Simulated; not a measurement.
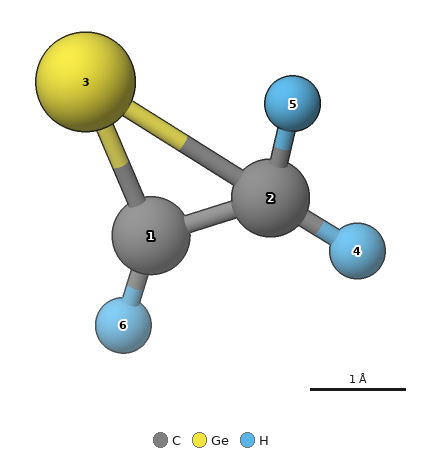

Fig. 1: The structure (ball-and-stick view, seen at a tilt; atoms are numbered from 1 in the order of the input). Sticks mark near contacts. Bond lengths as drawn: C–C 1.34 Å, C–Ge 1.89 to 2.34 Å and C–H 1.08 to 1.12 Å.

## Single-point calculation, with input and output: C2H3Ge (charge +1)

System: C2H3Ge, charge +1.
Method: RHF-CCSD(T), frozen core/def2-TZVPP.

The geometry comes from this level: PBE0-D4/def2-TZVP.

Input:
```yaml
crystal:
  periodic: [false, false, false]
  atoms:
    - {symbol: C, position_ang: [-0.539838, 0.275208, 0.204149]}
    - {symbol: C, position_ang: [-0.290804, -1.042575, 0.225797]}
    - {symbol: Ge, position_ang: [1.242449, 0.647130, -0.295614]}
    - {symbol: H, position_ang: [-0.994990, -1.838835, 0.466579]}
    - {symbol: H, position_ang: [0.717057, -1.461070, -0.014777]}
    - {symbol: H, position_ang: [-1.488817, 0.744019, 0.425672]}
basis:
  gaussian: {orbitals: def2-TZVPP}
total_charge: 1
correlation: {method: ccsd_t}
```

Run as:
```bash
dft run in.yaml --threads 2 --pin off --events-out ev --progress --plain --max-ram 4352MiB
```

Log:
```
Functional definition: HF
  name "HF"
  cite "Fock, Z. Phys. 61, 126 (1930) doi:10.1007/BF01340294"
  parent pbe
  exchange = exact_x
  correlation = 0
931 factors; integrals over basis functions are off by at most 1.1e-3 eV
mean field evaluation 1: about -58568.0274 eV, gradient 4.8e1 eV
mean field evaluation 2: about -58568.1847 eV, gradient 4.8e1 eV
mean field evaluation 4: about -58574.3336 eV, gradient 4.0e0 eV
mean field evaluation 8: about -58574.4053 eV, gradient 4.1e-1 eV
mean field evaluation 16: about -58568.0286 eV, gradient 4.8e1 eV
mean field evaluation 32: about -58549.7710 eV, gradient 2.0e1 eV
mean field -58574.40676483 eV, -2152.5697454486 hartree, gradient 1.2e-6 eV, S^2 0.000000; 1 other end points of the search recorded, 0 dependent functions left out
11 core orbitals not correlated: weight in the atoms' cores, before any rotation towards them, 1.000 or more for the frozen orbitals, at most 0.000 for the correlated occupied ones
reference -58574.40676483 eV, -2152.5697454486 hartree; 12, 12 occupied and 129, 129 virtual orbitals, 931 factors
second order -14.16476600 eV of doubles, -0.00000000 eV of singles
cycle   1  -14.14472698 eV  change    2.0e-2 eV  update   9.3e-2
cycle   2  -14.60392102 eV  change   -4.6e-1 eV  update   2.9e-2
cycle   3  -14.67052175 eV  change   -6.7e-2 eV  update   1.4e-2
cycle   4  -14.66406693 eV  change    6.5e-3 eV  update   4.0e-3
cycle   5  -14.66533394 eV  change   -1.3e-3 eV  update   2.0e-3
cycle   6  -14.66578544 eV  change   -4.5e-4 eV  update   9.5e-4
cycle   7  -14.66556064 eV  change    2.2e-4 eV  update   3.4e-4
cycle   8  -14.66562217 eV  change   -6.2e-5 eV  update   1.3e-4
cycle   9  -14.66560670 eV  change    1.5e-5 eV  update   4.9e-5
cycle  10  -14.66556924 eV  change    3.7e-5 eV  update   2.2e-5
cycle  11  -14.66558581 eV  change   -1.7e-5 eV  update   8.3e-6
```

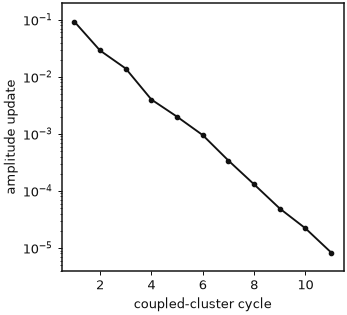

Fig. 2: Convergence of the coupled-cluster equations: amplitude update against the coupled-cluster cycle. The residual falls at every step.

```
perturbative correction -0.68666598 eV, -0.0252345094 hartree
Total energy: -58589.75901663 eV, -2153.1339302960 hartree
```

Results in brief:

| quantity | value |
| --- | --- |
| outcome | converged |
| total energy | −58589.7590 eV |
| mean-field energy | −58574.4068 eV |
| CCSD correlation | −14.6656 eV |
| (T) correction | −0.6867 eV |
| T1 diagnostic | 0.012 |
| SCF solution under orbital rotations | stable |
| hardware | 2 threads of Intel Xeon, 11 GiB of memory available, shared host |
| wall time | 14 s (CPU time 26 s) |
| peak memory | 1.1 GiB |
